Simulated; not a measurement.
# Si2H5O radical: a spread of methods and bases

How do the results and run time of Si2H5O radical respond when the settings are drawn wide?

Program: an electronic-structure code, Gaussian basis. Level of theory: the settings change from run to run. These are calculated values, not measurements.

### Step 1. The geometry

An earlier PBE0-D4 in a triple-zeta def2 set relaxation fixed the geometry.

SMILES `[SiH2]O[SiH3]`, 8 atoms, charge 0, spin multiplicity 2.

Atoms are counted from 1 here; the program's logs count them from 0.

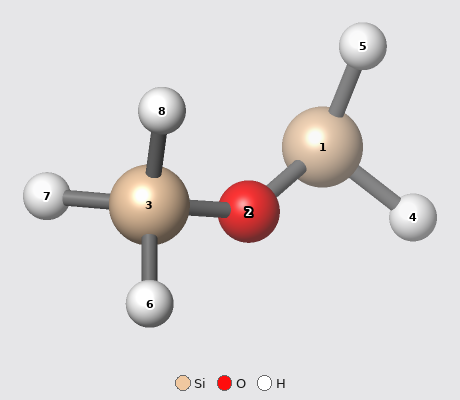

The geometry (silicon light orange, oxygen red, hydrogen white); atoms are numbered from 1 in the order of the file.

### Step 2. RPA/STO-3G

Options: multiplicity 4, restricted open-shell orbitals, correlated electrons set to all, high accuracy.

Input file in.yaml:

```yaml
crystal:
  periodic: [false, false, false]
  atoms:
    - {symbol: Si, position_ang: [-1.280998, 0.933340, -0.865997]}
    - {symbol: O, position_ang: [-0.352836, -0.279040, -0.276270]}
    - {symbol: Si, position_ang: [0.764893, -0.722983, 0.836047]}
    - {symbol: H, position_ang: [-1.903296, 0.457948, -2.133128]}
    - {symbol: H, position_ang: [-0.439666, 2.141590, -1.119837]}
    - {symbol: H, position_ang: [1.292275, -2.054092, 0.452450]}
    - {symbol: H, position_ang: [0.138196, -0.800337, 2.180547]}
    - {symbol: H, position_ang: [1.873533, 0.266475, 0.870288]}
basis:
  gaussian: {orbitals: STO-3G}
magnetization: {spin_polarized: false, initial_magnetization: 3}
hamiltonian: {xc: {name: HF}}
correlation: {method: rpa, electrons: all}
accuracy: high
```

The run is started by

```console
$ dft run in.yaml --threads 2 --pin off --events-out ev --progress --plain --max-ram 32768MiB --backend cpu
```

Output:

```text
Functional definition: HF
  name "HF"
  cite "Fock, Z. Phys. 61, 126 (1930) doi:10.1007/BF01340294"
  parent pbe
  exchange = exact_x
  correlation = 0
532 factors; integrals over basis functions are off by at most 2.6e-9 eV
mean field evaluation 1: about -17618.3002 eV, gradient 1.7e1 eV
mean field evaluation 2: about -17618.4445 eV, gradient 1.7e1 eV
mean field evaluation 4: about -17622.4844 eV, gradient 4.9e0 eV
mean field evaluation 8: about -17622.8788 eV, gradient 2.4e-1 eV
mean field evaluation 16: about -17622.9253 eV, gradient 1.1e-5 eV
mean field evaluation 32: about -17622.9251 eV, gradient 7.5e-2 eV
mean field evaluation 64: about -17622.9252 eV, gradient 1.1e-1 eV
mean field -17622.92534122 eV, -647.6305610420 hartree, gradient 1.6e-8 eV, S^2 3.750000; 6 other end points of the search recorded, 0 dependent functions left out
mean field evaluation 96: about -17622.9559 eV, gradient 2.3e-4 eV
reference -17622.92534122 eV, -647.6305610420 hartree; 22, 19 occupied and 6, 9 virtual orbitals, 532 factors
Total energy: -17626.84200730 eV, -647.7744958658 hartree
```

Wall time 2 s (2 threads, shared host).

### Step 3. rPW86-PBE/aug-cc-pVTZ

This run has finite nuclei, the search for lower states set to light.

Edit in.yaml of step 2 so:

```diff
@@ -12,6 +12,6 @@
 basis:
-  gaussian: {orbitals: STO-3G}
-magnetization: {spin_polarized: false, initial_magnetization: 3}
-hamiltonian: {xc: {name: HF}}
-correlation: {method: rpa, electrons: all}
-accuracy: high
+  gaussian: {orbitals: aug-cc-pVTZ, nuclear_model: gaussian}
+magnetization: {spin_polarized: true, initial_magnetization: 1}
+hamiltonian: {xc: {name: rPW86-PBE}}
+scf: {lower_state_search: light}
+output: {forces: true}
```

The command is unchanged.

Output:

```text
Functional definition: rPW86-PBE
  name "rPW86-PBE"
  cite "Murray, Lee & Langreth, J. Chem. Theory Comput. 5, 2754 (2009) doi:10.1021/ct900365q"
  cite "Perdew, Burke & Ernzerhof, Phys. Rev. Lett. 77, 3865 (1996) doi:10.1103/PhysRevLett.77.3865"
  parent pbe
  exchange = rpw86_x
  correlation = pbe_c
1207 factors; their error is unknown
mean field evaluation 1: about -17897.6105 eV, gradient 5.0e1 eV
mean field evaluation 2: about -17832.9718 eV, gradient 1.2e2 eV
mean field evaluation 4: about -17905.7527 eV, gradient 4.0e0 eV
mean field evaluation 8: about -17905.8638 eV, gradient 5.4e-2 eV
mean field evaluation 16: about -17905.8454 eV, gradient 3.0e-5 eV
mean field -17905.84542450 eV, -658.0276823325 hartree, gradient 6.5e-6 eV, S^2 0.751740; 0 other end points of the search recorded, 0 dependent functions left out
the calculation of the forces begins
reference -17905.84561228 eV, -658.0276892331 hartree; 21, 20 occupied and 240, 241 virtual orbitals, 1207 factors
Total energy: -17905.84561228 eV, -658.0276892331 hartree
Atom 0 at    -1.280998     0.933340    -0.865997 Å, force    -0.575750     0.610971    -0.193854 eV/Å
Atom 1 at    -0.352836    -0.279040    -0.276270 Å, force    -0.121436    -0.418167    -0.304031 eV/Å
Atom 2 at     0.764893    -0.722983     0.836047 Å, force     0.571743    -0.240532     0.562323 eV/Å
Atom 3 at    -1.903296     0.457948    -2.133128 Å, force    -0.060321    -0.043183    -0.128342 eV/Å
Atom 4 at    -0.439666     2.141590    -1.119837 Å, force     0.085831     0.130608    -0.035567 eV/Å
Atom 5 at     1.292275    -2.054092     0.452450 Å, force     0.043687    -0.098829    -0.021070 eV/Å
Atom 6 at     0.138196    -0.800337     2.180547 Å, force    -0.040929    -0.011246     0.107438 eV/Å
Atom 7 at     1.873533     0.266475     0.870288 Å, force     0.097175     0.070377     0.013104 eV/Å
Dipole moment:     0.059089     0.007271     0.047509 e Å
```

Run time: 20 s. Hardware: 2 threads, shared host; peak memory 0.53 GiB.

Largest force 0.862 eV/Å, dipole 0.37 D, ⟨S²⟩ 0.752.

### Step 4. PBE0/def2-TZVP

This run has a point charge of 2.00 e beside it, D3(BJ) with three-body dispersion.

Edit in.yaml of step 3 so:

```diff
@@ -12,6 +12,4 @@
 basis:
-  gaussian: {orbitals: aug-cc-pVTZ, nuclear_model: gaussian}
+  gaussian: {orbitals: def2-TZVP, point_charges: [{charge: 2.00, position_ang: [4.682, -0.747, 0.206]}]}
 magnetization: {spin_polarized: true, initial_magnetization: 1}
-hamiltonian: {xc: {name: rPW86-PBE}}
-scf: {lower_state_search: light}
-output: {forces: true}
+hamiltonian: {xc: {name: PBE0}, dispersion: d3bjatm}
```

Launched as before.

Output:

```text
Functional definition: PBE0
  name "PBE0"
  cite "Adamo & Barone, J. Chem. Phys. 110, 6158 (1999) doi:10.1063/1.478522"
  cite "Perdew, Burke & Ernzerhof, Phys. Rev. Lett. 77, 3865 (1996) doi:10.1103/PhysRevLett.77.3865"
  parent pbe
  parameter a = 0.25
  parameter kappa = 0.804
  parameter beta = 0.06672455060314922
  exchange = (1 - a)*pbe_x(kappa = kappa, mu = beta*pi^2/3) + a*exact_x
  correlation = pbe_c(beta = beta)
907 factors; their error is unknown
mean field evaluation 1: about -17870.4569 eV, gradient 3.9e1 eV
mean field evaluation 2: about -17850.3115 eV, gradient 8.0e1 eV
mean field evaluation 4: about -17877.1261 eV, gradient 3.7e0 eV
mean field evaluation 8: about -17877.2089 eV, gradient 6.9e-2 eV
mean field evaluation 16: about -17877.2807 eV, gradient 6.6e-5 eV
mean field -17877.28072211 eV, -656.9779488813 hartree, gradient 6.6e-5 eV, S^2 0.752066; 0 other end points of the search recorded, 0 dependent functions left out
reference -17877.28075738 eV, -656.9779501776 hartree; 21, 20 occupied and 114, 115 virtual orbitals, 907 factors
Total energy: -17877.41406590 eV, -656.9828491755 hartree
```

Wall time 3.3 s (2 threads, shared host).

⟨S²⟩ 0.752.

### Step 5. CAM-B3LYP/cc-pVTZ-DK

Set apart from the defaults: atoms shaken by 0.08 Å, D4 dispersion, high accuracy.

Input file in.yaml:

```yaml
crystal:
  periodic: [false, false, false]
  atoms:
    - {symbol: Si, position_ang: [-1.255104, 0.927458, -1.005326]}
    - {symbol: O, position_ang: [-0.310188, -0.315575, -0.306509]}
    - {symbol: Si, position_ang: [0.740070, -0.620853, 0.727812]}
    - {symbol: H, position_ang: [-1.958141, 0.416482, -2.094077]}
    - {symbol: H, position_ang: [-0.495829, 2.146458, -1.251456]}
    - {symbol: H, position_ang: [1.393008, -1.965735, 0.365365]}
    - {symbol: H, position_ang: [0.194457, -0.817322, 2.140607]}
    - {symbol: H, position_ang: [2.038688, 0.207129, 0.902269]}
basis:
  gaussian: {orbitals: cc-pVTZ-DK}
magnetization: {spin_polarized: true, initial_magnetization: 1}
hamiltonian: {xc: {name: CAM-B3LYP}, dispersion: d4}
accuracy: high
```

Launched as before.

Output:

```text
Functional definition: CAM-B3LYP
  name "CAM-B3LYP"
  cite "Yanai, Tew & Handy, Chem. Phys. Lett. 393, 51 (2004) doi:10.1016/j.cplett.2004.06.011"
  cite "Iikura, Tsuneda, Yanai & Hirao, J. Chem. Phys. 115, 3540 (2001) doi:10.1063/1.1383587"
  cite "Becke, Phys. Rev. A 38, 3098 (1988) doi:10.1103/PhysRevA.38.3098"
  cite "Lee, Yang & Parr, Phys. Rev. B 37, 785 (1988) doi:10.1103/PhysRevB.37.785"
  cite "Vosko, Wilk & Nusair, Can. J. Phys. 58, 1200 (1980) doi:10.1139/p80-159"
  parameter alpha = 0.19
  parameter beta = 0.46
  parameter omega = 0.33/bohr
  parameter ac = 0.81
  # Exact exchange under (alpha + beta erf(omega r))/r, Becke's under what is left of 1/r.
  exchange = (1 - alpha - beta)*b88_x + beta*b88_x_sr(omega) + alpha*exact_x + beta*exact_x_lr(omega)
  correlation = (1 - ac)*vwn5_c + ac*lyp_c
2929 factors; integrals over basis functions are off by at most 3.6e-9 eV
500 factors; integrals over basis functions are off by at most 2.7e-9 eV
mean field evaluation 1: about -17914.9124 eV, gradient 3.7e1 eV
mean field evaluation 2: about -17909.5663 eV, gradient 5.4e1 eV
mean field evaluation 4: about -17918.9982 eV, gradient 4.5e-1 eV
mean field evaluation 8: about -17919.0806 eV, gradient 6.4e-2 eV
mean field evaluation 16: about -17919.0806 eV, gradient 1.8e-4 eV
mean field -17919.08064614 eV, -658.5140677566 hartree, gradient 6.2e-8 eV, S^2 0.751806; 0 other end points of the search recorded, 0 dependent functions left out
reference -17919.08066753 eV, -658.5140685425 hartree; 21, 20 occupied and 147, 148 virtual orbitals, 2929 factors
Total energy: -17919.21412836 eV, -658.5189731375 hartree
Relativity: scalar
```

It took 16 s on 2 threads, shared host; peak memory 1.1 GiB.

⟨S²⟩ 0.752.

### Step 6. LC-wPBE/aug-cc-pVDZ

Options: a point charge of 2.00 e beside it, relativity set to none.

Input file in.yaml:

```yaml
crystal:
  periodic: [false, false, false]
  atoms:
    - {symbol: Si, position_ang: [-1.280998, 0.933340, -0.865997]}
    - {symbol: O, position_ang: [-0.352836, -0.279040, -0.276270]}
    - {symbol: Si, position_ang: [0.764893, -0.722983, 0.836047]}
    - {symbol: H, position_ang: [-1.903296, 0.457948, -2.133128]}
    - {symbol: H, position_ang: [-0.439666, 2.141590, -1.119837]}
    - {symbol: H, position_ang: [1.292275, -2.054092, 0.452450]}
    - {symbol: H, position_ang: [0.138196, -0.800337, 2.180547]}
    - {symbol: H, position_ang: [1.873533, 0.266475, 0.870288]}
basis:
  gaussian: {orbitals: aug-cc-pVDZ, point_charges: [{charge: 2.00, position_ang: [6.125, 0.896, -0.971]}]}
magnetization: {spin_polarized: true, initial_magnetization: 1}
hamiltonian: {xc: {name: LC-wPBE}, pseudopotentials: {relativity: none}}
```

Same command.

Output:

```text
Functional definition: LC-wPBE
  name "LC-wPBE"
  cite "Vydrov & Scuseria, J. Chem. Phys. 125, 234109 (2006) doi:10.1063/1.2409292"
  cite "Heyd & Scuseria, J. Chem. Phys. 120, 7274 (2004) doi:10.1063/1.1668634"
  cite "Ernzerhof & Perdew, J. Chem. Phys. 109, 3313 (1998) doi:10.1063/1.476928"
  cite "Perdew, Burke & Ernzerhof, Phys. Rev. Lett. 77, 3865 (1996) doi:10.1103/PhysRevLett.77.3865"
  parent pbe
  parameter omega = 0.4/bohr
  exchange = pbe_x_sr(omega) + exact_x_lr(omega)
  correlation = pbe_c
1155 factors; their error is unknown
578 factors; integrals over basis functions are off by at most 1.9e-5 eV
mean field evaluation 1: about -17873.3830 eV, gradient 3.5e1 eV
mean field evaluation 2: about -17871.2270 eV, gradient 4.4e1 eV
mean field evaluation 4: about -17877.8494 eV, gradient 4.7e-1 eV
mean field evaluation 8: about -17877.7837 eV, gradient 8.3e-2 eV
mean field evaluation 16: about -17877.7839 eV, gradient 8.2e-5 eV
mean field -17877.78388617 eV, -656.9964398194 hartree, gradient 8.2e-5 eV, S^2 0.752492; 0 other end points of the search recorded, 0 dependent functions left out
reference -17877.78388618 eV, -656.9964398200 hartree; 21, 20 occupied and 101, 102 virtual orbitals, 1155 factors
Total energy: -17877.78388618 eV, -656.9964398200 hartree
```

Wall time 3.9 s (2 threads, shared host).

⟨S²⟩ 0.752.

(Part 1 of 2 ends here.)
